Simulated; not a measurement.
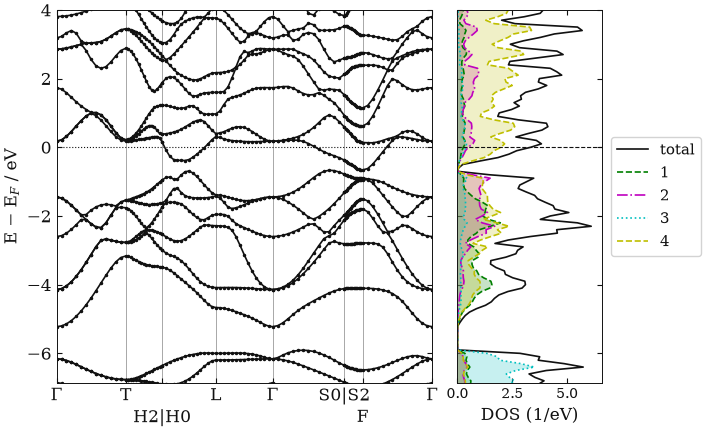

Band structure and density of states. Energies are counted from the Fermi level. The partial curves are projected on Löwdin-orthogonalised atomic shells.

Structure: Sn₃SbSe, space group R3m, 5 atoms in the cell.

Method: DFT PBE, scalar-relativistic, plane waves, PAW, no spin polarisation, 6×6×6 k mesh, Gaussian smearing of 0.1 eV.

### Assign each number in the legend. The candidates: Sb 5p, Se 4p, Sn 5p, Sn 5s.

1 is Se 4p; 2 is Sb 5p; 3 is Sn 5s; 4 is Sn 5p.

### Is there a gap at the Fermi level?

A metal: 1 band crosses the Fermi level along this path.

The structure is an invented one, so it need not be a known or stable phase.

Cost: the PBE single point behind this (5 atoms in its input) took 2.9 min on one thread of Arm Neoverse V2, with a peak memory of 0.76 GiB. The host was shared with other jobs. The program was a development build.
